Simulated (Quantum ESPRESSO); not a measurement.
# Which axis? Three views of WSi₂

WSi₂ in the hexagonal space group P6₂22, a = 4.576 Å and c = 6.604 Å. This is the relaxed structure, by PBEsol in Quantum ESPRESSO.

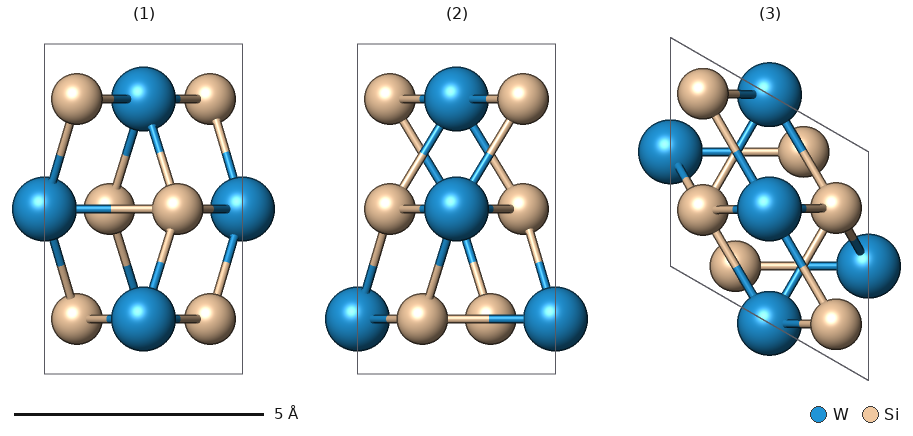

## Read from the plot

1. Which panel looks down c?

## Answers

1. Panel (3). Down c the outline of a hexagonal cell is a rhombus with angles of 60° and 120°, 4.58 Å on a side. The other two show rectangles of 3.96 by 6.60 Å, since a and b make an angle of 120° and so one of them is seen foreshortened.

Whether WSi₂ takes this structure at room conditions isn't tested here.

The run (Quantum ESPRESSO's pw.x, cell relaxation, PBEsol, Si2W, 9 atoms, k-mesh 6×6×4, cutoff 1006.8 eV) took 7.5 min on 4 MPI ranks of Arm Neoverse N1, shared host.

[This study's Quantum ESPRESSO runs used version 7.5.]
